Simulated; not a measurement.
## Single-point calculation of TaN

The run: single-point calculation of TaN (8 atoms in the cell). Method and program: DFT PBE, scalar-relativistic, plane waves, PAW, no spin polarisation.

The structure derives from an entry of the Crystallography Open Database. It belongs to a series of runs on one base structure; here: band edges of the strained film's bulk. Figures and captions count atoms from 1; the log counts them from 0 in places.

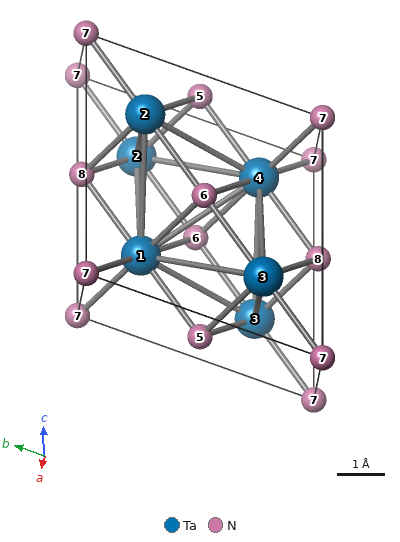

*The input geometry (ball-and-stick view of the reduced cell, seen at an oblique angle; atoms are numbered from 1 in the order of the input).*

Near neighbours in the crystal (not all of them lie inside the picture): Ta has 6 N at 2.21 Å and 12 Ta at 3.12 Å; N has 6 Ta at 2.21 Å.

### Input
```yaml
crystal:
  lattice:
    - [6.2432718349, 1.0006e-06, 0.0046520162]
    - [-3.1216350508, 5.4068325121, -0.0046520163]
    - [-1.558916167, 0.9000406687, 2.5475600458]
  atoms:
    - { symbol: Ta, position: [0.25, 0.25, 0.5] }
    - { symbol: Ta, position: [0.75, 0.25, 0.5] }
    - { symbol: Ta, position: [0.25, 0.75, 0.5] }
    - { symbol: Ta, position: [0.75, 0.75, 0.5] }
    - { symbol: "N", position: [0.0, 0.5, 0.0] }
    - { symbol: "N", position: [0.5, 0.5, 0.0] }
    - { symbol: "N", position: [0.0, 0.0, 0.0] }
    - { symbol: "N", position: [0.5, 0.0, 0.0] }
basis:
  ecutwfc: 420
kpoints:
  mp_grid: { grid: [6, 6, 13] }
hamiltonian:
  xc: pbe
scf:
  occupations: { method: gaussian, width: 0.1 }
output:
  forces: true
  stress: true
  eigenvalues: true
  write_density: true
  write_potential: true
  elf: true
  volumetric_format: npy
```

Launch command:
```bash
dft run input.yaml --threads 8 --pin off --max-ram 20480MiB --backend cpu --events-out ev --progress --plain --runs-dir out
```

### Output
```
Engine: dft, x86_64-unknown-linux-gnu
Pseudopotentials: kind: paw
Pseudopotential: Ta, paw, valence charge 13, recommended cutoff 420 eV (normal), Ta.paw
Pseudopotential: N, paw, valence charge 5, recommended cutoff 420 eV (normal), N.paw
Functional definition: PBE
  parameter kappa = 0.804
  parameter beta = 0.06672455060314922
  exchange = pbe_x(kappa = kappa, mu = beta*pi^2/3)
  correlation = pbe_c(beta = beta)
Crystal: 8 atoms, lattice volume = 86.049 Å³
Basis set: ecut = 420 eV, 1675 PW (Γ), exchange–correlation on 90×90×48 points (8 copies of the dense FFT grid, shifted against one another)
Bands: 44, of which v1, the nominal top of the filled ones, is band 36 counted from 1 (35 counted from 0)
Symmetry: 16 space group operations
Space group: C2/m (ITA 12), of the structure as read, at distance tolerance 4.4e-5 Å
k-points: 139 of 468
Non-local potential: Ta, projectors of the file, l = 0: 3, l = 1: 2, l = 2: 2, l = 3: 1
Non-local potential: N, projectors of the file, l = 0: 2, l = 1: 2, l = 2: 1
PAW form: soft (Blöchl's): semilocal exchange-correlation on the pseudo side does not see the compensation charge
PAW one-centre angular grid: Ta, 590 points (default); XC on 64 Gauss nodes
PAW one-centre angular grid: N, 110 points (default); XC on 64 Gauss nodes
Initial density: superposition of atomic densities (neutral atoms: chi_scale 0, normalization atom), corrected by the library's trained network
Initial wavefunctions: pseudopotential atomic-orbital guess
Functional: x = pbe(κ = 0.804, μ = 0.2195149727645171), c = pbe(β = 0.06672455060314922)
SCF iter   1: F=—  HF=-41271.680475 eV  |F-HF|=—  |Δ(HF+E_count)|=         —  Δρ=1.86e-3  dr2=1.50e-3  ethr=1.77e-3  ⟨swp⟩=5.4  Hψ=23285  notcnv=0
preconditioner: auto → Kerker (q_TF=auto, 2.648 Å⁻¹)  [metal: Δε(μ)=0.010 eV  Ē_g=9.558 eV  σ=0.100 eV  W_gap=0.06  n_scr=30 (ndim 8)  ℏωp=25.3 eV  f_vac=0.000  D(μ)=3.32/eV (n_scr^D=30)]
SCF iter   2: F=—  HF=-41271.679988 eV  |F-HF|=—  |Δ(HF+E_count)|=   4.88e-4  Δρ=1.02e-3  dr2=2.68e-4  ethr=2.09e-6  ⟨swp⟩=2.0  Hψ=12247  notcnv=0
SCF iter   3: F=—  HF=-41271.680416 eV  |F-HF|=—  |Δ(HF+E_count)|=   4.28e-4  Δρ=4.30e-4  dr2=6.92e-5  ethr=3.73e-7  ⟨swp⟩=2.0  Hψ=8627  notcnv=0
SCF iter   4: F=—  HF=-41271.680466 eV  |F-HF|=—  |Δ(HF+E_count)|=   5.08e-5  Δρ=5.65e-5  dr2=2.10e-6  ethr=9.62e-8  ⟨swp⟩=2.0  Hψ=8223  notcnv=0
iter 5 did not close the SCF: its close was put off for the readings that it lacked (scf_convergence_deferred on its scf_iter line)
SCF iter   5: F=-41271.680467 eV  HF=-41271.680467 eV  |F-HF|=5.60e-9  |Δ(HF+E_count)|=   5.77e-7  Δρ=9.44e-6  dr2=4.36e-8  ethr=2.92e-9  ⟨swp⟩=2.0  Hψ=8537  notcnv=0
SCF iter   6: F=-41271.680467 eV  HF=-41271.680467 eV  |F-HF|=6.18e-10  |Δ(HF+E_count)|=   2.16e-8  Δρ=2.09e-6  dr2=2.13e-9  ethr=6.06e-11  ⟨swp⟩=10.1  Hψ=38803  notcnv=0
SCF 1 converged in 6 iterations: F = -41271.680467 eV  dr2 = 2.13e-9
  greatest PAW one-centre occupation: 0.999 electrons in one spin orbital (limit 2), on the Ta atom at site 3 (counted from 0), in its partial waves of l = 0
```

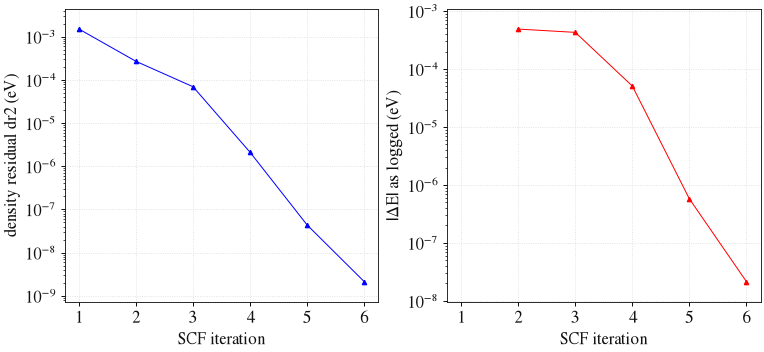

*Convergence of the self-consistent field: density residual dr2 and size of the energy change against the SCF iteration.*

The residual falls at every step.

```
SCF converged after 6 iterations
Free energy (F): -41271.680467 eV
Harris-Foulkes:  -41271.680467 eV  (|F-HF|=6.18e-10)
Internal energy: -41271.663855 eV  (E = F + TS)
E sigma→0 (E₀):  -41271.672161 eV
Entropy (-TS):   -0.016612 eV (-2.077 meV/atom)
Fermi energy:    21.399353 eV
--- Per-component energies (eV) ---
  E_band       = -194.283402
  E_kinetic    = 2002.081697
  E_local      = -2364.227168  (includes V_loc(G=0)·N_el)
  E_nonlocal   = 239.375325
  E_hartree    = 794.400602
  E_xc         = -1119.968133
  E_vxc        = -1129.879951  (∫ρ·V_xc dr)
  E_paw        = -34096.969791  (= ΣΔE_a)
  E_vpaw       = -530.434965  (= ΣTr[D̂ρ^β])
  E_aug_tail   = 0.000619  (compensation charges beyond the density's cutoff)
  E_ewald      = -6726.357006
  E_smearing   = -0.016612  (= −TS)
  E_closure    = 0.000000  (closes the sum)
  Σ components = -41271.680467   (vs F -41271.680467, Δ=0.00e0)
--- Forces (eV/Å), atoms counted from 1 ---
  atom   1  Ta     0.00000000     0.00000000     0.00000000
  atom   2  Ta    -0.00000000    -0.00000000    -0.00000000
  atom   3  Ta     0.00000000     0.00000000     0.00000000
  atom   4  Ta     0.00000000     0.00000000     0.00000000
  atom   5  N      0.00000000     0.00000000    -0.00000000
  atom   6  N      0.00000000     0.00000000    -0.00000000
  atom   7  N      0.00000000     0.00000000    -0.00000000
  atom   8  N      0.00000000     0.00000000    -0.00000000
  max |Σ_I F_I| component: 1.05e-28 eV/Å
--- Stress (GPa, compression-positive) ---
        0.563798       0.303655       0.013417
        0.303655       0.914428      -0.007746
        0.013417      -0.007746      -0.000264
  P = ⅓ Tr σ = 0.4927 GPa (4.927 kbar)
--- Band table (eV; the first three rows and the last of 139) ---
  k-point 0: bands = ["-48.0481", "-47.9948", "-47.9948", "-47.9775", "-15.1204", "-15.1204", "-14.9991", "-14.5725", "-14.5700", "-14.3812", "-14.3812", "-14.3768", "-14.3768", "-14.3025", "-14.3005", "-14.2985", "2.6844", "3.9096", "5.6158", "5.6158", "11.1608", "11.1608", "13.9329", "13.9329", "13.9424", "13.9424", "14.7972", "16.0584", "16.8222", "16.8284", "17.6353", "17.6408", "17.6453", "19.3615", "19.3696", "19.3824", "21.5057", "21.5247", "22.8394", "23.3034", "23.3034", "23.3124", "23.3124", "23.3891"]
  k-point 1: bands = ["-48.0451", "-47.9938", "-47.9938", "-47.9784", "-15.0984", "-15.0984", "-14.9802", "-14.5874", "-14.5617", "-14.4064", "-14.4064", "-14.3915", "-14.3915", "-14.3503", "-14.3057", "-14.3050", "2.8228", "3.9949", "5.4992", "5.4992", "11.3676", "11.3676", "14.0012", "14.0012", "14.0640", "14.0640", "14.6520", "15.6483", "16.5830", "16.9223", "17.1649", "17.1653", "17.2348", "19.5930", "19.5967", "19.6669", "22.0667", "22.0865", "22.4909", "22.4909", "23.2743", "23.3838", "23.3838", "23.4210"]
  k-point 2: bands = ["-48.0366", "-47.9910", "-47.9910", "-47.9811", "-15.0396", "-15.0396", "-14.9418", "-14.6202", "-14.5314", "-14.4875", "-14.4817", "-14.4817", "-14.4228", "-14.4228", "-14.3187", "-14.3175", "3.2159", "4.2367", "5.1934", "5.1934", "11.9484", "11.9484", "14.1512", "14.1803", "14.1803", "14.4259", "14.4259", "15.0262", "15.5816", "15.9997", "16.2704", "16.2721", "18.0400", "20.0611", "20.1056", "20.1128", "21.1042", "21.1042", "23.3474", "23.3694", "23.5704", "23.5704", "23.5944", "23.5944"]
  k-point 138: bands = ["-47.9993", "-47.9908", "-47.9773", "-47.9773", "-14.9011", "-14.8700", "-14.8163", "-14.8163", "-14.7649", "-14.7649", "-14.6520", "-14.5896", "-14.5896", "-14.5692", "-14.3972", "-14.3644", "4.5555", "4.5555", "4.7924", "4.9777", "12.3630", "12.5060", "14.0023", "14.0023", "14.2980", "14.3116", "14.6826", "14.6826", "14.7323", "14.7475", "14.7475", "14.9474", "20.8179", "20.8179", "21.5484", "21.6737", "21.6737", "21.7565", "22.2081", "22.3059", "22.7527", "23.3208", "24.1312", "24.6309"]
```

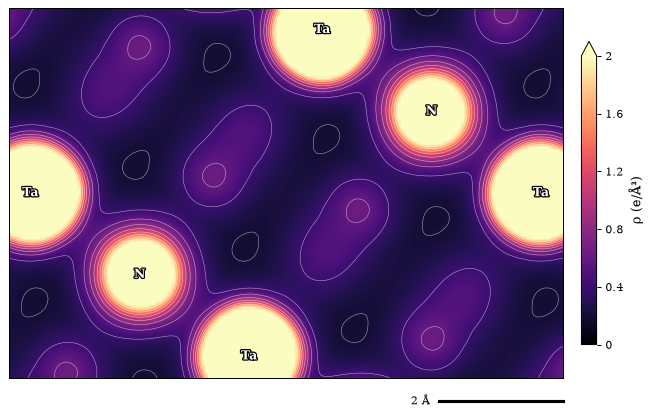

*Valence charge density (pseudo) on the (111) plane of the calculation cell.*

Atoms in the plane: Ta and N. Ta–N (2.21 Å): the density is about 0.53 e/Å³ at the midpoint. Away from the nuclei the density in this plane falls to 0.19 e/Å³ at its lowest. In a PAW calculation such maps are meaningful between the atoms, not at the nuclei.

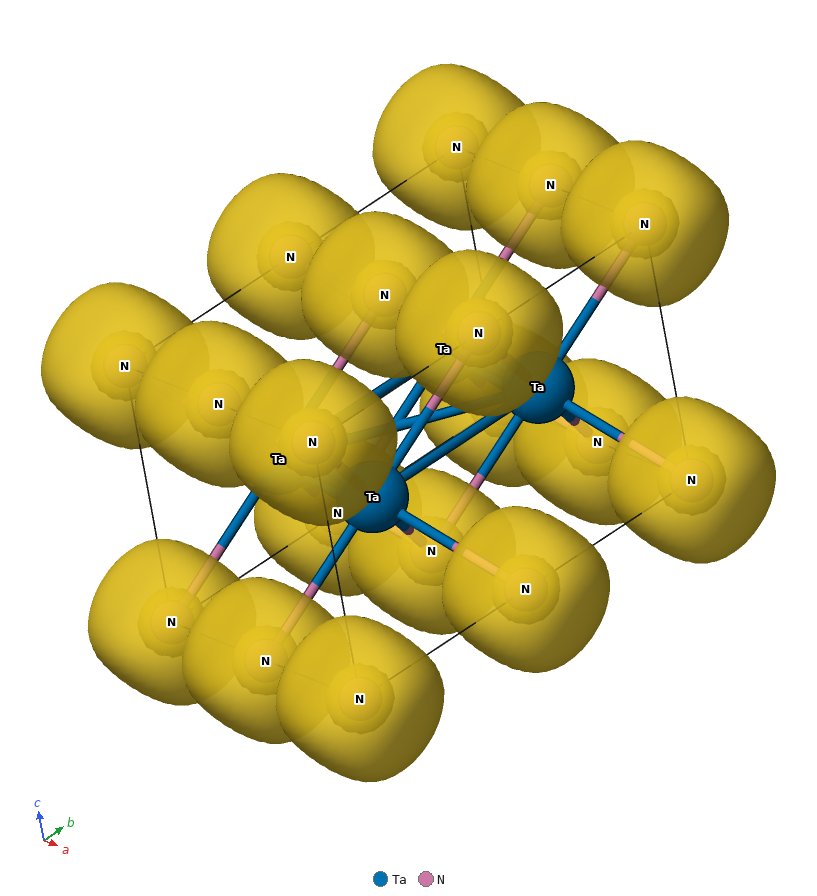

*Isosurface of the ELF at 0.6 (yellow), seen slightly off an axis. Core shells and regions of very low density are left out. Sticks mark near contacts. The outline is the calculation cell.*

Values along the shortest contacts: Ta–N (2.21 Å): the ELF is about 0.15 at the midpoint (no shared pair; the contact is polar). Ta–Ta (3.12 Å): the ELF is about 0.20 at the midpoint; no shared electron pair.

### Summary

- outcome: converged
- space group (tolerance 0.01 Å): Fm-3m (225)
- electrons treated: 72
- free energy: −41271.6805 eV
- Fermi energy: 21.399 eV
- gap on the k-point mesh: none (metallic)
- pressure: 0.49 GPa
- largest force (length of the vector): under 0.001 eV/Å
- hardware: 8 threads of Intel Xeon @ 2.50GHz (Skylake/Cascade Lake), 189 GiB of memory available, shared host
- wall time: 11 s (CPU time 75 s)
- peak memory: 0.78 GiB

### Remarks

Spin–orbit coupling is left out, which matters for Ta.
